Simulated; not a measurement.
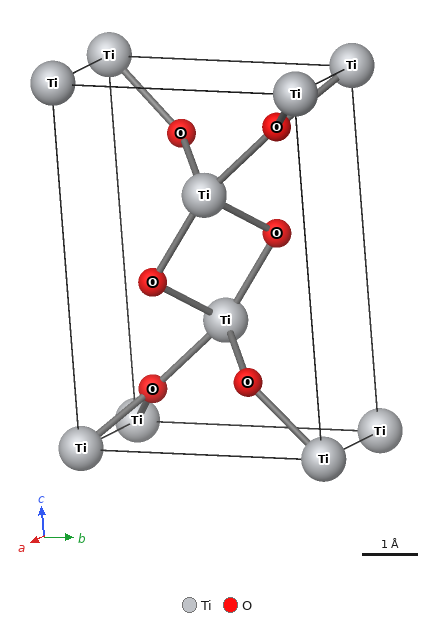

Fig. 1: The starting structure (ball-and-stick view of the cell of the calculation, seen slightly off an axis). An atom can appear more than once, as a periodic image. Near neighbours in the periodic cell (some may lie outside the picture): Ti has 6 O at 1.90 to 2.04 Å; O has 3 Ti at 1.90 to 2.04 Å.

TiO₂: geometry relaxation (part 1 of 3)

The run: geometry relaxation of TiO₂ (9 atoms in the cell). Method and program: DFT, r2SCAN, plane waves, PAW, no spin polarisation.

The structure derives from a Materials Project entry. The geometry comes from this level: PBE.

**Input file**
```yaml
crystal:
  lattice:
    - [2.9787642169, -5.50997e-05, 0.0001094961]
    - [0.0001214325, 4.7767220558, -0.0235654601]
    - [1.4890742688, 0.2104254611, 7.1228257791]
  atoms:
    - { symbol: Ti, position: [0.662580126, 0.5140923706, 0.6843758967] }
    - { symbol: Ti, position: [0.3461046136, 0.4866583454, 0.3170294533] }
    - { symbol: Ti, position: [-0.0228324562, 0.0003747726, 0.0007037775] }
    - { symbol: O, position: [0.5718664519, 0.8133652809, 0.8731464524] }
    - { symbol: O, position: [0.2316867051, 0.6984772157, 0.5520597172] }
    - { symbol: O, position: [0.9100645215, 0.6956096184, 0.1966665288] }
    - { symbol: O, position: [0.1060170222, 0.3051462876, 0.8047409218] }
    - { symbol: O, position: [0.7830499554, 0.3022735598, 0.4493484641] }
    - { symbol: O, position: [0.4443140505, 0.1873895591, 0.1282617782] }
kpoints:
  mp_grid: { grid: [8, 6, 4] }
hamiltonian:
  xc: r2scan
scf:
  occupations: { method: fermi_dirac, width: 0.02 }
relax:
  f_tol: 0.005
  cell: {}
output:
  write_density: true
  write_potential: true
  elf: true
  volumetric_format: npy
```

Run on 8 threads of Arm Neoverse V2, 24 GiB of memory available, shared host.

Run as:
```bash
dft run input.yaml --threads 8 --pin off --max-ram 11059MiB --backend cpu --events-out ev --progress --plain --runs-dir out
```

**Output**
```
Engine: dft, aarch64-unknown-linux-gnu
Pseudopotentials: kind: paw
Pseudopotential: Ti, paw, valence charge 12, recommended cutoff 500 eV (meta_gga), Ti.paw
Pseudopotential: O, paw, valence charge 6, recommended cutoff 500 eV (meta_gga), O.paw
Functional definition: r2SCAN
  parameter k0 = 0.174
  parameter k1 = 0.065
  parameter a1 = 4.9479
  exchange = r2scan_x(k0 = k0, k1 = k1, a1 = a1)
  correlation = r2scan_c
Crystal: 9 atoms, lattice volume = 101.363 Å³
Basis set: ecut = 500 eV, 2583 PW (Γ), exchange–correlation on 96×144×216 points (64 copies of the dense FFT grid, shifted against one another)
Bands: 45, of which v1, the nominal top of the filled ones, is band 36 counted from 1 (35 counted from 0)
Symmetry: 1 space group operations
Space group: P1 (ITA 1), of the structure as read, at distance tolerance 4.7e-5 Å
k-points: 100 of 192 (time reversal used)
Non-local potential: Ti, projectors of the file, l = 0: 3, l = 1: 2, l = 2: 3, l = 3: 1
Non-local potential: O, projectors of the file, l = 0: 2, l = 1: 2, l = 2: 1
PAW form: soft (Blöchl's): semilocal exchange-correlation on the pseudo side does not see the compensation charge
PAW frozen core: Ti, regenerated for the run's functional (the file was generated under x = pbe(κ = 0.804, μ = 0.2195149727645171), c = pbe(β = 0.06672455060314922))
PAW frozen core: O, regenerated for the run's functional (the file was generated under x = pbe(κ = 0.804, μ = 0.2195149727645171), c = pbe(β = 0.06672455060314922))
PAW one-centre angular grid: Ti, 590 points (default); XC on 160 Gauss nodes
PAW one-centre angular grid: O, 302 points (default); XC on 160 Gauss nodes
Initial density: superposition of atomic densities (neutral atoms: chi_scale 0, normalization atom), corrected by the library's trained network
Initial wavefunctions: pseudopotential atomic-orbital guess
Functional: x = r2scan, c = r2scan; τ floored in thin density (d = 2e-4 eV/Å³)
SCF iter   1: F=—  HF=-10938.487838 eV  |F-HF|=—  |Δ(HF+E_count)|=         —  Δρ=2.66e-2  dr2=8.62e-1  dr2_τ=5.59e-1  ethr=1.77e-3  ⟨swp⟩=5.7  Hψ=17602  notcnv=0
preconditioner: auto → Resta (q_TF=auto, 2.577 Å⁻¹)  ε∞=7.0  [insulator: Δε(μ)=3.167 eV  Ē_g=10.464 eV  σ=0.020 eV  W_gap=1.00  n_scr=30 (ndim 8)  ℏωp=25.6 eV  f_vac=0.082  D(μ)=0.00/eV (n_scr^D=0)  ε∞_Penn≈7.0]
SCF iter   2: F=—  HF=-10938.530491 eV  |F-HF|=—  |Δ(HF+E_count)|=   4.27e-2  Δρ=1.31e-2  dr2=9.20e-2  dr2_τ=4.76e-2  ethr=1.20e-3  ⟨swp⟩=3.2  Hψ=9657  notcnv=0  defer=174
SCF iter   3: F=—  HF=-10938.518726 eV  |F-HF|=—  |Δ(HF+E_count)|=   1.18e-2  Δρ=4.13e-3  dr2=1.13e-2  dr2_τ=8.98e-4  ethr=1.28e-4  ⟨swp⟩=2.0  Hψ=7416  notcnv=0  defer=174
SCF iter   4: F=—  HF=-10938.518374 eV  |F-HF|=—  |Δ(HF+E_count)|=   3.52e-4  Δρ=1.27e-3  dr2=1.08e-3  dr2_τ=2.07e-4  ethr=1.56e-5  ⟨swp⟩=2.0  Hψ=6851  notcnv=0  defer=174
SCF iter   5: F=—  HF=-10938.518437 eV  |F-HF|=—  |Δ(HF+E_count)|=   6.28e-5  Δρ=4.14e-4  dr2=1.74e-4  dr2_τ=2.43e-5  ethr=1.50e-6  ⟨swp⟩=2.0  Hψ=7246  notcnv=0  defer=174
SCF iter   6: F=—  HF=-10938.518430 eV  |F-HF|=—  |Δ(HF+E_count)|=   6.70e-6  Δρ=1.57e-4  dr2=3.84e-5  dr2_τ=2.38e-6  ethr=2.41e-7  ⟨swp⟩=2.0  Hψ=6203  notcnv=0  defer=174
SCF iter   7: F=—  HF=-10938.518430 eV  |F-HF|=—  |Δ(HF+E_count)|=   4.73e-7  Δρ=6.27e-5  dr2=5.75e-6  dr2_τ=3.83e-7  ethr=5.34e-8  ⟨swp⟩=2.1  Hψ=6317  notcnv=0  defer=174
SCF iter   8: F=—  HF=-10938.518431 eV  |F-HF|=—  |Δ(HF+E_count)|=   3.32e-7  Δρ=4.03e-5  dr2=1.84e-6  dr2_τ=1.76e-7  ethr=7.99e-9  ⟨swp⟩=2.0  Hψ=6290  notcnv=0  defer=174
SCF iter   9: F=—  HF=-10938.518431 eV  |F-HF|=—  |Δ(HF+E_count)|=   2.35e-8  Δρ=1.16e-5  dr2=1.83e-7  dr2_τ=1.70e-8  ethr=2.56e-9  ⟨swp⟩=2.0  Hψ=6373  notcnv=0  defer=174
SCF iter  10: F=-10938.518431 eV  HF=-10938.518431 eV  |F-HF|=1.92e-9  |Δ(HF+E_count)|=   1.73e-8  Δρ=4.28e-6  dr2=2.13e-8  dr2_τ=1.84e-9  ethr=1.39e-10  ⟨swp⟩=8.0  Hψ=26696  notcnv=0
SCF 1 converged in 10 iterations: F = -10938.518431 eV  dr2 = 2.13e-8
  greatest PAW one-centre occupation: 1.000 electrons in one spin orbital (limit 2), on the Ti atom at site 2 (counted from 0), in its partial waves of l = 0
relax step   1: F+E_penalty+E_count = -10938.51843084 eV  Δ(F+E_penalty+E_count) = +0.000e0 eV  max|allowed force component| = 2.651e-1 eV/Å  Δτ_max = 0.0000 Å  P = -4.820 GPa  Ω = 101.363 Å³  (10 SCF iters, dr2 threshold 1.00e-7 eV, accepted)
Crystal: 9 atoms, lattice volume = 99.454 Å³
Basis set: ecut = 500 eV, 2549 PW (Γ), exchange–correlation on 96×144×216 points (64 copies of the dense FFT grid, shifted against one another)
Initial density: handed on by an earlier stage of this run
Initial wavefunctions: those handed on with the density
iter 1 solved again at ethr=9.85e-6 eV; its pass at ethr=3.10e-3 eV (dr2=7.09e-3 eV) is discarded
SCF iter   1: F=—  HF=-10938.538476 eV  |F-HF|=—  |Δ(HF+E_count)|=         —  Δρ=2.90e-3  dr2=7.76e-3  dr2_τ=3.26e-2  ethr=9.85e-6  ⟨swp⟩=2.3  Hψ=26592  notcnv=0
preconditioner: auto → Resta (q_TF=auto, 2.585 Å⁻¹)  ε∞=7.5  [insulator: Δε(μ)=2.727 eV  Ē_g=10.137 eV  σ=0.020 eV  W_gap=1.00  n_scr=30 (ndim 8)  ℏωp=25.8 eV  f_vac=0.074  D(μ)=0.00/eV (n_scr^D=0)  ε∞_Penn≈7.5]
SCF iter   2: F=—  HF=-10938.553825 eV  |F-HF|=—  |Δ(HF+E_count)|=   1.53e-2  Δρ=1.13e-3  dr2=1.52e-3  dr2_τ=2.48e-4  ethr=9.85e-6  ⟨swp⟩=2.0  Hψ=8413  notcnv=0
SCF iter   3: F=—  HF=-10938.553770 eV  |F-HF|=—  |Δ(HF+E_count)|=   5.48e-5  Δρ=6.32e-4  dr2=5.43e-4  dr2_τ=2.28e-5  ethr=2.12e-6  ⟨swp⟩=2.0  Hψ=7019  notcnv=0
SCF iter   4: F=—  HF=-10938.553737 eV  |F-HF|=—  |Δ(HF+E_count)|=   3.23e-5  Δρ=2.22e-4  dr2=6.98e-5  dr2_τ=3.44e-6  ethr=7.55e-7  ⟨swp⟩=2.0  Hψ=6579  notcnv=0
SCF iter   5: F=—  HF=-10938.553739 eV  |F-HF|=—  |Δ(HF+E_count)|=   1.79e-6  Δρ=9.73e-5  dr2=9.58e-6  dr2_τ=9.63e-7  ethr=9.69e-8  ⟨swp⟩=2.0  Hψ=6264  notcnv=0
SCF iter   6: F=—  HF=-10938.553740 eV  |F-HF|=—  |Δ(HF+E_count)|=   1.17e-6  Δρ=7.32e-5  dr2=5.83e-6  dr2_τ=5.61e-7  ethr=1.33e-8  ⟨swp⟩=2.0  Hψ=6899  notcnv=0
SCF iter   7: F=-10938.553739 eV  HF=-10938.553740 eV  |F-HF|=1.08e-7  |Δ(HF+E_count)|=   8.54e-7  Δρ=1.68e-5  dr2=3.46e-7  dr2_τ=2.98e-8  ethr=1.25e-9  ⟨swp⟩=7.4  Hψ=30691  notcnv=0
SCF 2 converged in 7 iterations: F = -10938.553739 eV  dr2 = 3.46e-7
relax step   2: F+E_penalty+E_count = -10938.55373945 eV  Δ(F+E_penalty+E_count) = -3.531e-2 eV  max|allowed force component| = 9.296e-2 eV/Å  Δτ_max = 0.0090 Å  P = -1.271 GPa  Ω = 99.454 Å³  energy of the carried Pulay correction = +1.184e-3 eV  (7 SCF iters, dr2 threshold 9.00e-7 eV, accepted)
Crystal: 9 atoms, lattice volume = 98.759 Å³
Basis set: ecut = 500 eV, 2527 PW (Γ), exchange–correlation on 96×144×216 points (64 copies of the dense FFT grid, shifted against one another)
iter 1 solved again at ethr=1.82e-6 eV; its pass at ethr=3.10e-3 eV (dr2=1.31e-3 eV) is discarded
SCF iter   1: F=—  HF=-10938.554712 eV  |F-HF|=—  |Δ(HF+E_count)|=         —  Δρ=1.18e-3  dr2=1.22e-3  dr2_τ=7.24e-3  ethr=1.82e-6  ⟨swp⟩=2.0  Hψ=23248  notcnv=0
preconditioner: auto → Resta (q_TF=auto, 2.588 Å⁻¹)  ε∞=7.5  [insulator: Δε(μ)=2.724 eV  Ē_g=10.166 eV  σ=0.020 eV  W_gap=1.00  n_scr=30 (ndim 8)  ℏωp=25.9 eV  f_vac=0.076  D(μ)=0.00/eV (n_scr^D=0)  ε∞_Penn≈7.5]
SCF iter   2: F=—  HF=-10938.557369 eV  |F-HF|=—  |Δ(HF+E_count)|=   2.66e-3  Δρ=4.70e-4  dr2=2.43e-4  dr2_τ=4.11e-5  ethr=1.69e-6  ⟨swp⟩=2.0  Hψ=8407  notcnv=0
SCF iter   3: F=—  HF=-10938.557355 eV  |F-HF|=—  |Δ(HF+E_count)|=   1.42e-5  Δρ=2.63e-4  dr2=8.38e-5  dr2_τ=4.28e-6  ethr=3.38e-7  ⟨swp⟩=2.6  Hψ=7039  notcnv=0
SCF iter   4: F=—  HF=-10938.557351 eV  |F-HF|=—  |Δ(HF+E_count)|=   4.09e-6  Δρ=8.99e-5  dr2=9.97e-6  dr2_τ=6.65e-7  ethr=1.16e-7  ⟨swp⟩=2.0  Hψ=6768  notcnv=0
SCF iter   5: F=—  HF=-10938.557352 eV  |F-HF|=—  |Δ(HF+E_count)|=   8.33e-7  Δρ=4.16e-5  dr2=1.85e-6  dr2_τ=2.02e-7  ethr=1.39e-8  ⟨swp⟩=2.0  Hψ=6293  notcnv=0
SCF iter   6: F=-10938.557351 eV  HF=-10938.557352 eV  |F-HF|=4.46e-7  |Δ(HF+E_count)|=   5.17e-8  Δρ=2.41e-5  dr2=6.56e-7  dr2_τ=6.81e-8  ethr=1.25e-9  ⟨swp⟩=9.6  Hψ=34199  notcnv=0
SCF 3 converged in 6 iterations: F = -10938.557351 eV  dr2 = 6.56e-7
  greatest PAW one-centre occupation: 1.000 electrons in one spin orbital (limit 2), on the Ti atom at site 1 (counted from 0), in its partial waves of l = 1
relax step   3: F+E_penalty+E_count = -10938.55735130 eV  Δ(F+E_penalty+E_count) = -3.612e-3 eV  max|allowed force component| = 1.116e-1 eV/Å  Δτ_max = 0.0050 Å  P = +0.165 GPa  Ω = 98.759 Å³  energy of the carried Pulay correction = +1.620e-3 eV  (6 SCF iters, dr2 threshold 9.00e-7 eV, accepted)
Crystal: 9 atoms, lattice volume = 98.720 Å³
Basis set: ecut = 500 eV, 2521 PW (Γ), exchange–correlation on 96×144×216 points (64 copies of the dense FFT grid, shifted against one another)
iter 1 solved again at ethr=7.88e-8 eV; its pass at ethr=3.10e-3 eV (dr2=5.67e-5 eV) is discarded
SCF iter   1: F=—  HF=-10938.557637 eV  |F-HF|=—  |Δ(HF+E_count)|=         —  Δρ=3.01e-4  dr2=6.00e-5  dr2_τ=9.73e-4  ethr=7.88e-8  ⟨swp⟩=2.6  Hψ=22315  notcnv=0
preconditioner: auto → Resta (q_TF=auto, 2.588 Å⁻¹)  ε∞=7.5  [insulator: Δε(μ)=2.712 eV  Ē_g=10.156 eV  σ=0.020 eV  W_gap=1.00  n_scr=30 (ndim 8)  ℏωp=25.9 eV  f_vac=0.077  D(μ)=0.00/eV (n_scr^D=0)  ε∞_Penn≈7.5]
SCF iter   2: F=—  HF=-10938.557821 eV  |F-HF|=—  |Δ(HF+E_count)|=   1.85e-4  Δρ=1.61e-4  dr2=1.35e-5  dr2_τ=1.84e-6  ethr=7.88e-8  ⟨swp⟩=2.0  Hψ=8100  notcnv=0
SCF iter   3: F=—  HF=-10938.557821 eV  |F-HF|=—  |Δ(HF+E_count)|=   4.95e-7  Δρ=7.75e-5  dr2=4.04e-6  dr2_τ=3.96e-7  ethr=1.88e-8  ⟨swp⟩=2.1  Hψ=6373  notcnv=0
SCF iter   4: F=-10938.557821 eV  HF=-10938.557821 eV  |F-HF|=2.33e-8  |Δ(HF+E_count)|=   1.80e-7  Δρ=2.10e-5  dr2=3.06e-7  dr2_τ=4.85e-8  ethr=1.08e-9  ⟨swp⟩=7.3  Hψ=31238  notcnv=0
SCF 4 converged in 4 iterations: F = -10938.557821 eV  dr2 = 3.06e-7
relax step   4: F+E_penalty+E_count = -10938.55782112 eV  Δ(F+E_penalty+E_count) = -4.698e-4 eV  max|allowed force component| = 1.033e-1 eV/Å  Δτ_max = 0.0020 Å  P = +0.141 GPa  Ω = 98.720 Å³  energy of the carried Pulay correction = +1.645e-3 eV  (4 SCF iters, dr2 threshold 7.78e-7 eV, accepted)
Crystal: 9 atoms, lattice volume = 98.645 Å³
iter 1 solved again at ethr=1.96e-5 eV; its pass at ethr=3.10e-3 eV (dr2=1.41e-2 eV) is discarded
SCF iter   1: F=—  HF=-10938.457199 eV  |F-HF|=—  |Δ(HF+E_count)|=         —  Δρ=5.99e-3  dr2=1.46e-2  dr2_τ=3.33e-1  ethr=1.96e-5  ⟨swp⟩=2.2  Hψ=22383  notcnv=0
preconditioner: auto → Resta (q_TF=auto, 2.589 Å⁻¹)  ε∞=7.5  [insulator: Δε(μ)=2.660 eV  Ē_g=10.144 eV  σ=0.020 eV  W_gap=1.00  n_scr=30 (ndim 8)  ℏωp=25.9 eV  f_vac=0.076  D(μ)=0.00/eV (n_scr^D=0)  ε∞_Penn≈7.5]
SCF iter   2: F=—  HF=-10938.561491 eV  |F-HF|=—  |Δ(HF+E_count)|=   1.04e-1  Δρ=3.25e-3  dr2=4.41e-3  dr2_τ=4.89e-4  ethr=1.96e-5  ⟨swp⟩=2.1  Hψ=9015  notcnv=0
SCF iter   3: F=—  HF=-10938.561466 eV  |F-HF|=—  |Δ(HF+E_count)|=   2.49e-5  Δρ=1.46e-3  dr2=1.80e-3  dr2_τ=2.55e-4  ethr=6.13e-6  ⟨swp⟩=2.0  Hψ=8235  notcnv=0
SCF iter   4: F=—  HF=-10938.561217 eV  |F-HF|=—  |Δ(HF+E_count)|=   2.49e-4  Δρ=3.71e-4  dr2=5.78e-5  dr2_τ=1.10e-5  ethr=2.50e-6  ⟨swp⟩=2.0  Hψ=7611  notcnv=0
SCF iter   5: F=—  HF=-10938.561243 eV  |F-HF|=—  |Δ(HF+E_count)|=   2.58e-5  Δρ=2.08e-4  dr2=1.76e-5  dr2_τ=2.19e-6  ethr=8.03e-8  ⟨swp⟩=2.5  Hψ=7485  notcnv=0
SCF iter   6: F=—  HF=-10938.561255 eV  |F-HF|=—  |Δ(HF+E_count)|=   1.22e-5  Δρ=1.18e-4  dr2=1.33e-5  dr2_τ=1.64e-6  ethr=2.45e-8  ⟨swp⟩=2.0  Hψ=7896  notcnv=0
SCF iter   7: F=-10938.561253 eV  HF=-10938.561253 eV  |F-HF|=1.17e-7  |Δ(HF+E_count)|=   2.29e-6  Δρ=2.50e-5  dr2=2.12e-7  dr2_τ=4.15e-8  ethr=9.26e-10  ⟨swp⟩=7.9  Hψ=31785  notcnv=0
SCF 5 converged in 7 iterations: F = -10938.561253 eV  dr2 = 2.12e-7
relax step   5: F+E_penalty+E_count = -10938.56125265 eV  Δ(F+E_penalty+E_count) = -3.432e-3 eV  max|allowed force component| = 3.880e-2 eV/Å  Δτ_max = 0.0675 Å  P = -0.009 GPa  Ω = 98.645 Å³  energy of the carried Pulay correction = +1.692e-3 eV  (7 SCF iters, dr2 threshold 6.67e-7 eV, accepted)
Crystal: 9 atoms, lattice volume = 98.623 Å³
Basis set: ecut = 500 eV, 2525 PW (Γ), exchange–correlation on 96×144×216 points (64 copies of the dense FFT grid, shifted against one another)
iter 1 solved again at ethr=6.93e-7 eV; its pass at ethr=3.10e-3 eV (dr2=4.99e-4 eV) is discarded
```

The r2SCAN relaxation behind this (9 atoms in its input) took 1.8 min (wall time) on 8 threads of Arm Neoverse V2. The machine was shared with other jobs. The program was a development build.
